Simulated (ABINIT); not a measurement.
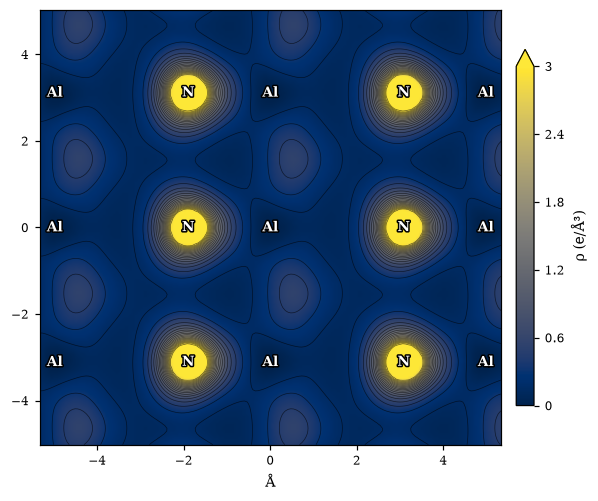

*AlN. Valence charge density (pseudo) on the (100) plane of the conventional cell.*

Space group P2₁; computed pressure about 4 GPa in this cell.

Method: Kohn-Sham DFT of a periodic cell, PBE, JTH PAW PBE v2.0 (ABINIT 10.8.3).

In a PAW calculation such maps are meaningful between the atoms, not at the nuclei.

```yaml
crystal:
  lattice:
    - [1.52954, 2.68037, 0.00000]
    - [0.00000, 0.00000, -4.98100]
    - [-3.11300, 0.03113, 0.00000]
  atoms:
    - { symbol: Al, position: [0.33333, 0.50000, 0.66667] }
    - { symbol: Al, position: [0.66667, 0.00000, 0.33333] }
    - { symbol: N, position: [0.33333, 0.12000, 0.66667] }
    - { symbol: N, position: [0.66667, 0.62000, 0.33333] }
```

Question: Interpret the plot.

Answer: The section cuts through Al and N sites.
Atoms just off the plane (Al, 0.9 Å away and N, 0.9 Å away) can leave unmarked features too.
Al–N (1.89 Å): ρ at the midpoint is about 0.67 e/Å³.
Between the atoms the lowest density in this plane is 0.08 e/Å³.

Question: Does the calculation give a band gap?

Answer: It is gapped, with a Kohn–Sham gap of 4.2 eV on the k-point mesh (the band edges may lie off the mesh, which would make the gap smaller).

Time and hardware: the PBE single point behind this (4 atoms in its input) took 2.5 min of wall time on one thread of Arm Neoverse V1. Launch command: `abinit run.abi > log 2>&1`. The host was shared with other jobs.
